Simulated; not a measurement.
# Si₂Ge₂H₁₀: one molecule under many settings, part 2 of 2

Gaussian basis; the settings change from run to run.

## Step 8: BCCD(T)/STO-3G

Set apart from the defaults: multiplicity 3, correlated electrons set to outside_noble_gas, the search for lower states set to light.

Input file in.yaml:

```yaml
crystal:
  periodic: [false, false, false]
  atoms:
    - {symbol: Si, position_ang: [-1.773019, 1.604297, -0.497069]}
    - {symbol: Ge, position_ang: [-0.379040, 0.931483, 1.308165]}
    - {symbol: Ge, position_ang: [1.564442, -0.249577, 0.460527]}
    - {symbol: Si, position_ang: [0.877749, -2.119271, -0.838501]}
    - {symbol: H, position_ang: [-2.222309, 0.402318, -1.248972]}
    - {symbol: H, position_ang: [-2.968546, 2.343478, -0.011844]}
    - {symbol: H, position_ang: [-1.005093, 2.482468, -1.419277]}
    - {symbol: H, position_ang: [-1.159719, -0.007205, 2.248024]}
    - {symbol: H, position_ang: [0.064592, 2.156452, 2.129819]}
    - {symbol: H, position_ang: [2.391219, 0.715570, -0.410619]}
    - {symbol: H, position_ang: [2.455712, -0.707167, 1.630466]}
    - {symbol: H, position_ang: [0.047928, -3.028773, -0.004457]}
    - {symbol: H, position_ang: [2.047164, -2.876004, -1.359083]}
    - {symbol: H, position_ang: [0.058910, -1.648068, -1.987171]}
basis:
  gaussian: {orbitals: STO-3G}
magnetization: {spin_polarized: true, initial_magnetization: 2}
hamiltonian: {xc: {name: HF}}
correlation: {method: bccd_t, electrons: outside_noble_gas}
scf: {lower_state_search: light}
```

Command:

```console
$ dft run in.yaml --threads 4 --pin off --events-out ev --progress --plain --max-ram 11315MiB
```

Standard output, shortened:

```text
Functional definition: HF
  name "HF"
  cite "Fock, Z. Phys. 61, 126 (1930) doi:10.1007/BF01340294"
  parent pbe
[...]
685 factors; integrals over basis functions are off by at most 4.0e-5 eV
[...]
mean field -127356.66233280 eV, -4680.2710152842 hartree, gradient 1.1e-6 eV, S^2 2.010537; 7 other end points of the search recorded, 0 dependent functions left out
determinant -127356.66233280 eV, -4680.2710152842 hartree, with singles and doubles -127362.41092092 eV, -4680.4822720009 hartree
determinant -127356.54444852 eV, -4680.2666831168 hartree, with singles and doubles -127362.21384361 eV, -4680.4750295434 hartree
determinant -127356.08722263 eV, -4680.2498803752 hartree, with singles and doubles -127362.22904241 eV, -4680.4755880890 hartree
determinant -127354.87767497 eV, -4680.2054303186 hartree, with singles and doubles -127361.36194831 eV, -4680.4437229686 hartree
[...]
determinant -127356.66233280 eV, -4680.2710152842 hartree, with singles and doubles -127362.41386826 eV, -4680.4823803138 hartree
determinant -127356.54444852 eV, -4680.2666831168 hartree, with singles and doubles -127362.22411326 eV, -4680.4754069460 hartree
determinant -127356.08722263 eV, -4680.2498803752 hartree, with singles and doubles -127362.30581964 eV, -4680.4784096003 hartree
38 core orbitals not correlated, not the lowest: weight in the atoms' cores, before any rotation towards them, 0.633 or more for the frozen orbitals, at most 0.378 for the correlated occupied ones
reference -127356.66233280 eV, -4680.2710152842 hartree; 14, 12 occupied and 12, 14 virtual orbitals, 685 factors
second order -3.83685999 eV of doubles, -0.00000000 eV of singles
cycle   1  -5.75072378 eV  change    8.1e-4 eV  update   3.9e-3
[...]
cycle   8  -5.74764701 eV  change    2.3e-5 eV  update   3.2e-5
perturbative correction -0.06206105 eV, -0.0022807015 hartree
Total energy: -127362.47204086 eV, -4680.4845181176 hartree
```

Run time: 5.5 s. Hardware: 4 threads of Arm Neoverse V2, shared host.

⟨S²⟩ 2.011.

## Step 9: BLYP/cc-pVTZ-DK

This run has a point charge of 2.00 e beside it.

Edit in.yaml of step 8 so:

```diff
@@ -18,6 +18,3 @@
 basis:
-  gaussian: {orbitals: STO-3G}
-magnetization: {spin_polarized: true, initial_magnetization: 2}
-hamiltonian: {xc: {name: HF}}
-correlation: {method: bccd_t, electrons: outside_noble_gas}
-scf: {lower_state_search: light}
+  gaussian: {orbitals: cc-pVTZ-DK, point_charges: [{charge: 2.00, position_ang: [5.503, 0.156, 0.472]}]}
+hamiltonian: {xc: {name: BLYP}}
```

Same command.

Standard output:

```text
Functional definition: BLYP
  name "BLYP"
  cite "Becke, Phys. Rev. A 38, 3098 (1988) doi:10.1103/PhysRevA.38.3098"
  cite "Lee, Yang & Parr, Phys. Rev. B 37, 785 (1988) doi:10.1103/PhysRevB.37.785"
  parameter beta = 0.0042
  parameter a = 0.04918
  parameter b = 0.132
  parameter c = 0.2533
  parameter d = 0.349
  exchange = b88_x(beta = beta)
  correlation = lyp_c(a = a, b = b, c = c, d = d)
1884 factors; their error is unknown
mean field evaluation 1: about -130178.0519 eV, gradient 3.7e1 eV
mean field evaluation 2: about -130178.9953 eV, gradient 3.4e1 eV
mean field evaluation 4: about -130181.4135 eV, gradient 2.1e0 eV
mean field evaluation 8: about -130181.4187 eV, gradient 2.1e-1 eV
mean field evaluation 16: about -130181.3593 eV, gradient 3.0e-4 eV
mean field -130181.35927057 eV, -4784.0767130989 hartree, gradient 4.9e-5 eV, S^2 0.000000; 0 other end points of the search recorded, 0 dependent functions left out
reference -130181.35977027 eV, -4784.0767314625 hartree; 51, 51 occupied and 243, 243 virtual orbitals, 1884 factors
Total energy: -130181.35977027 eV, -4784.0767314625 hartree
Relativity: scalar
```

It took 3.9 s on 4 threads of Arm Neoverse V2, shared host.

## Step 10: B97/cc-pVTZ

Options: density fitting with cc-pVTZ-jkfit, a point charge of 1.00 e beside it.

Edit in.yaml of step 9 so:

```diff
@@ -18,3 +18,4 @@
 basis:
-  gaussian: {orbitals: cc-pVTZ-DK, point_charges: [{charge: 2.00, position_ang: [5.503, 0.156, 0.472]}]}
-hamiltonian: {xc: {name: BLYP}}
+  gaussian: {orbitals: cc-pVTZ, fitting: {mean_field: cc-pVTZ-jkfit}, point_charges: [{charge: 1.00, position_ang: [6.323, 0.843, -0.744]}]}
+hamiltonian: {xc: {name: B97}}
+output: {forces: true}
```

Same command.

Standard output, shortened:

```text
Functional definition: B97
  name "B97"
  cite "Becke, J. Chem. Phys. 107, 8554 (1997) doi:10.1063/1.475007"
[...]
      + integral(e_c_pw_opposite_spin*poly(b97_u_opposite, cos0, cos1, cos2))
956 factors; integrals over basis functions are off by at most 7.3e-1 eV
[...]
mean field -128950.29362775 eV, -4738.8358851716 hartree, gradient 4.3e-5 eV, S^2 0.000000; 0 other end points of the search recorded, 0 dependent functions left out
[...]
reference -128950.29366601 eV, -4738.8358865775 hartree; 51, 51 occupied and 243, 243 virtual orbitals, 956 factors
Total energy: -128950.29366601 eV, -4738.8358865775 hartree
Atom 0 at    -1.773019     1.604297    -0.497069 Å, force    -0.247468     0.094336    -0.235088 eV/Å
Atom 1 at    -0.379040     0.931483     1.308165 Å, force    -0.220943     0.183979     0.254316 eV/Å
[...]
Atom 4 at    -2.222309     0.402318    -1.248972 Å, force     0.023458    -0.017256     0.002020 eV/Å
Atom 5 at    -2.968546     2.343478    -0.011844 Å, force     0.037512    -0.007813     0.041959 eV/Å
Atom 6 at    -1.005093     2.482468    -1.419277 Å, force     0.042619     0.010422    -0.012061 eV/Å
Atom 7 at    -1.159719    -0.007205     2.248024 Å, force     0.076547    -0.046917    -0.002713 eV/Å
Atom 8 at     0.064592     2.156452     2.129819 Å, force     0.065247     0.005630     0.017660 eV/Å
Atom 9 at     2.391219     0.715570    -0.410619 Å, force     0.258921     0.135374    -0.117508 eV/Å
Atom 10 at     2.455712    -0.707167     1.630466 Å, force     0.181681     0.000692     0.026594 eV/Å
Atom 11 at     0.047928    -3.028773    -0.004457 Å, force     0.044676     0.037228     0.032104 eV/Å
Atom 12 at     2.047164    -2.876004    -1.359083 Å, force     0.062993    -0.011071    -0.021097 eV/Å
Atom 13 at     0.058910    -1.648068    -1.987171 Å, force     0.041782     0.031907    -0.001436 eV/Å
Dipole moment:    -0.469932    -0.043148     0.049925 e Å
```

Wall time 11 s (4 threads of Arm Neoverse V2, shared host); peak memory 0.86 GiB.

Largest force 0.384 eV/Å, dipole 2.28 D.

## Step 11: The runs in one table

```tsv
level	charge	multiplicity	geometry	functions	energy (eV)	time
BLYP/def2-TZVPD	0	1	relaxed	284	-128958.235	9 s
wB97/def2-TZVPP	0	1	shaken	320	-128962.182	13 s
wPBEh/def2-mTZVPP	0	1	scaled	176	-129894.478	4.1 s
B3LYP/x2c-TZVPPall	0	3	relaxed	320	-130173.891	54 s
revPBE0/aug-cc-pVDZ	0	1	relaxed	216	-128943.241	12 s
rPW86-PBE/def2-TZVPD	0	1	shaken	284	-129006.039	16 s
BCCD(T)/STO-3G	0	3	relaxed	64	-127362.472	5.5 s
BLYP/cc-pVTZ-DK	0	1	relaxed, point charge	294	-130181.360	3.9 s
B97/cc-pVTZ	0	1	relaxed, point charge	294	-128950.294	11 s
```

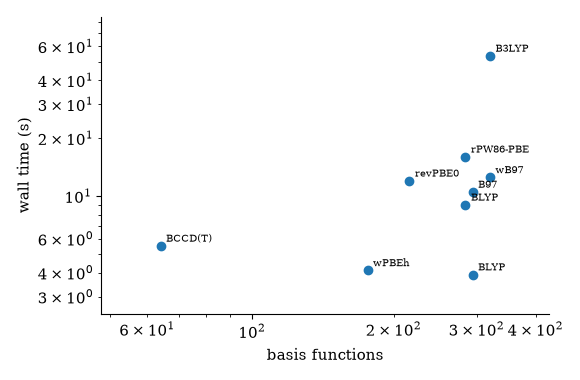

Wall time against the number of basis functions (shared host).

## Step 12: Results

What follows sums up all 2 parts.

| quantity | value |
| --- | --- |
| runs | 9 |
| quickest | BLYP/cc-pVTZ-DK, 3.9 s |
| slowest | B3LYP/x2c-TZVPPall, 54 s |
| spread of total energies, same state and geometry | 15.0 eV |
| dipole, same state and geometry | 0.01 to 0.01 D |

What this shows: B3LYP/x2c-TZVPPall took 14 times as long as BLYP/cc-pVTZ-DK. The jobs differ in tasks and options as well as level. The totals spread over 15 eV; they can't be compared across methods or bases. At the PBE0-D4/def2-TZVP geometry and in the same state, the sound runs without point charges leave forces up to 0.22 eV/Å (revPBE0/aug-cc-pVDZ), against 3.6 eV/Å where the atoms were moved.
